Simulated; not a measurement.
# Relaxation around Pt on the Mg site in MgF₂

Pt on the Mg site in MgF₂, a crystal with space group P4₂/mnm: charge state +1, in a supercell of 72 atoms whose total spin moment was set to 1 μB. The atoms were relaxed with PBEsol.

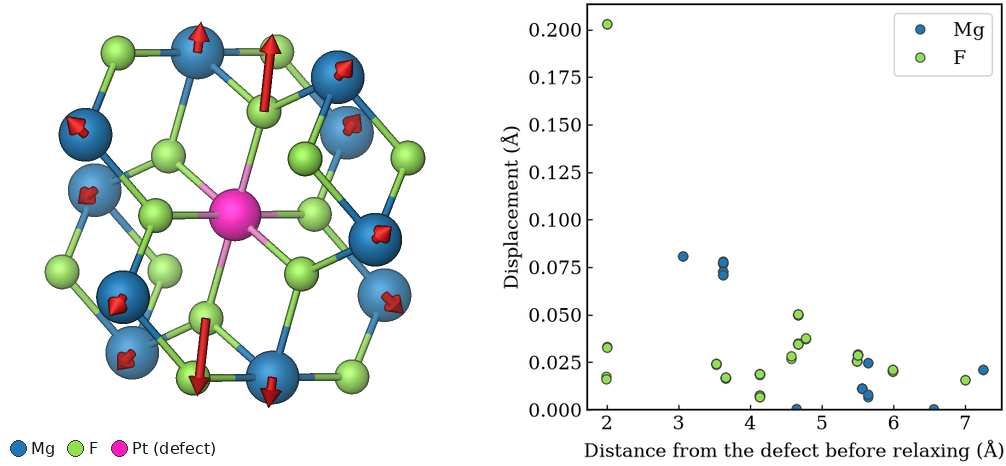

Left: the surroundings of the defect before relaxing, with arrows 7 times as long as the displacements. Right: how far each other atom moves.

The nearest neighbours of the Pt atom are six F. Their distance from it grows from 2.00 to 2.05 Å on average. They don't all do so alike: afterwards they lie between 1.97 and 2.20 Å away. The largest displacement of another atom is 0.20 Å; beyond 4.6 Å, half the shortest distance between a defect and its periodic image, no atom moves by more than 0.06 Å.

Cost of the run (relaxation of atoms, PBEsol, spin-polarised, Mg23PtF48, 72 atoms, charge +1, k-mesh 1×1×1, cutoff 420 eV): 4.5 min of wall time on 4 threads of Arm Neoverse V1, shared host.
